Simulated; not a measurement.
## GaAs (F-43m): spin-orbit coupling beyond the local functionals

How far does spin-orbit coupling move the gap of GaAs (F-43m)?

Method: density functionals with and without spin-orbit coupling, plane waves, PAW.

**Experimental background.**

- Gap 1.51 eV: band-edge emission energy from PL (direct gap at Gamma); photoluminescence, 633 nm excitation; 77 K; bulk crystal (MBE GaAs matrix around a thin InAs wetting layer on semi-insulating GaAs (100)) (“Photoluminescence of InAs/GaAs quantum dots under direct two-photon excitation”, 2020, pmc:7331710).

- Gap 1.42 eV: band-edge photoluminescence emission energy of the GaAs substrate; time-integrated photoluminescence; 300 K; bulk crystal ((001) GaAs substrate beneath GaBiAs epilayers) (“Investigation of the anisotropic electron g factor as a probe of the electronic structure of GaBixAs1-x/GaAs epilayers”, 2014, arxiv:1409.8467).

- Gap 1.412 ± 0.01 eV: direct gap E0 at Gamma from ellipsometry; variable-angle spectroscopic ellipsometry, parametric critical-point fit; 300 K; bulk crystal (semi-insulating GaAs(001) reference substrate with native oxide) (“Evidence of valence band perturbations in GaAsN/GaAs(001): A combined variable-angle spectroscopic ellipsometry and modulated photoreflectance investigation”, 2008, arxiv:0805.2212).

- Gap 1.418 ± 0.005 eV: direct gap E0 at Gamma from PR; modulated photoreflectance, low-field lineshape fit; 300 K; bulk crystal (semi-insulating GaAs(001) reference substrate) (“Evidence of valence band perturbations in GaAsN/GaAs(001): A combined variable-angle spectroscopic ellipsometry and modulated photoreflectance investigation”, 2008, arxiv:0805.2212).

This is a report of a sequence of runs, with most program output left out.

## Step 1: Set-up

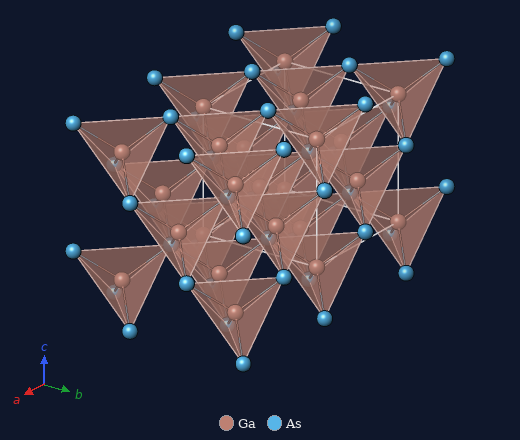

The cell as given, from a free direction (gallium pink, arsenic blue). 2×1×1 cells are drawn. This picture shows the conventional cell, with its axes. Some periodic images of atoms are drawn too.

The cell and positions come from the Crystallography Open Database and are kept as given unless a step says otherwise. The default PAW set here is soft_1. Its files were made with PBE.

## Step 2: HSE06, 4×4×4 mesh

This step: DFT, HSE06, plane waves, PAW.

Contents of input.yaml:

```yaml
crystal:
  lattice:
    - [0.0, 2.82685, 2.82685]
    - [2.82685, 0.0, 2.82685]
    - [2.82685, 2.82685, 0.0]
  atoms:
    - { symbol: Ga, position: [0.0, 0.0, 0.0] }
    - { symbol: As, position: [0.25, 0.25, 0.25] }
kpoints:
  mp_grid: { grid: [4, 4, 4] }
  band_path:
    path:
      - [0.0, 0.0, 0.0]
      - [-0.5, -0.5, 0.0]
      - [-0.375, -0.375, 0.25]
      - [-0.375, 0.0, 0.375]
      - [0.0, 0.0, 0.5]
      - [-0.5, -0.25, 0.25]
    npoints: 1
hamiltonian:
  xc: hse06
  pseudopotentials: { kind: paw, paw: { folder: "./paw" } }
scf:
  occupations: { method: fixed }
  n_extra_bands: 4
output:
  eigenvalues: true
```

The run is started by

```bash
> dft run input.yaml --threads 3 --pin off --max-ram 92160MiB --backend cuda --events-out ev --progress --plain --runs-dir out --devices 1 --max-vram 13GiB
```

The job ended after 24 s (1 × NVIDIA H100 80GB HBM3 (shared by 6 runs) with 3 threads of AMD EPYC 7R13 (Zen 3), shared host; peak memory 1 GiB; 9.2 s of CPU time).

This step gave:

- gap: 1.474 eV
- valence top at: Γ
- conduction bottom at: Γ
- least direct gap: 1.474 eV
- exact-exchange fraction: 0.25

The gap is direct, at Γ.

## Step 3: HSE06+SOC, 4×4×4 mesh

The many-body steps leave out spin-orbit coupling, so its effect is taken from a two-component run, with twice the bands.

This step: DFT, HSE06 with spin-orbit coupling, plane waves, PAW.

input.yaml, the sections that differ from step 2:

```yaml
hamiltonian:
  xc: hse06
  pseudopotentials: { kind: paw_fr, paw: { folder: "./paw" } }
scf:
  occupations: { method: fermi_dirac, width: 0.02 }
  n_extra_bands: 8
magnetization:
  noncollinear: true
  spin_orbit: true
# crystal, kpoints, output: as in step 2
```

It took 42 s on 1 × NVIDIA H100 80GB HBM3 (shared by 6 runs) with 3 threads; peak memory 1.4 GiB; 43 s of CPU time.

This step gave:

- gap: 1.356 eV
- valence top at: Γ
- conduction bottom at: Γ
- least direct gap: 1.356 eV
- exact-exchange fraction: 0.25

The gap stands −0.12 eV against HSE06.

## Step 4: Together

Times are wall times on 1 × NVIDIA H100 80GB HBM3 (shared by 6 runs) with 3 threads of AMD EPYC 7R13 (Zen 3), shared host, good to a factor of about two.

| level | gap (eV) | with coupling (eV) | change (eV) | time | with coupling |
| --- | --- | --- | --- | --- | --- |
| HSE06 | 1.47 | 1.36 | −0.12 | 24 s | 42 s |

## Step 5: Summary of results

```
HSE06     : 1.47 eV
HSE06+SOC : 1.36 eV
```

What this shows: Spin-orbit coupling changes the gap by −0.12 eV and the least direct gap by −0.12 eV. Against experiment, by HSE06+SOC: the direct gap of 1.36 eV lies −0.15 eV from the measured 1.51 eV (exciton, 77 K, 2020); the direct gap of 1.36 eV lies −0.06 eV from the measured 1.42 eV (exciton, 300 K, 2014); the direct gap of 1.36 eV lies −0.06 eV from the measured 1.412 ± 0.01 eV (direct, 300 K, 2008); the direct gap of 1.36 eV lies −0.06 eV from the measured 1.418 ± 0.005 eV (direct, 300 K, 2008). An exciton line or allowed optical edge lies below the quasiparticle gap by the binding energy; a forbidden edge can push the onset above it. The lattice is static and excitons are left out.

[Paths, hosts, dates, memory and timing lines, banners, echoed tables and standing remarks are left out of the program output.]

[Logs are printed without paths, hosts, clocks, repeated set-up lines and the standing remarks that a program may print on its own settings, such as how far it seeks lower states.]

[Runs of the session that timed out or met a known fault of the program may be left out.]

[Cells called generated may have been cut or substituted from an entry of the Crystallography Open Database or the Materials Project.]

[Hosts, paths, dates, database ids (printed as entryN), source tags and the programs' standing remarks are cut or masked in the printed files.]

[A measured exciton line marks the direct gap, and lies below it by the binding energy; an indirect gap isn't to be set against it.]
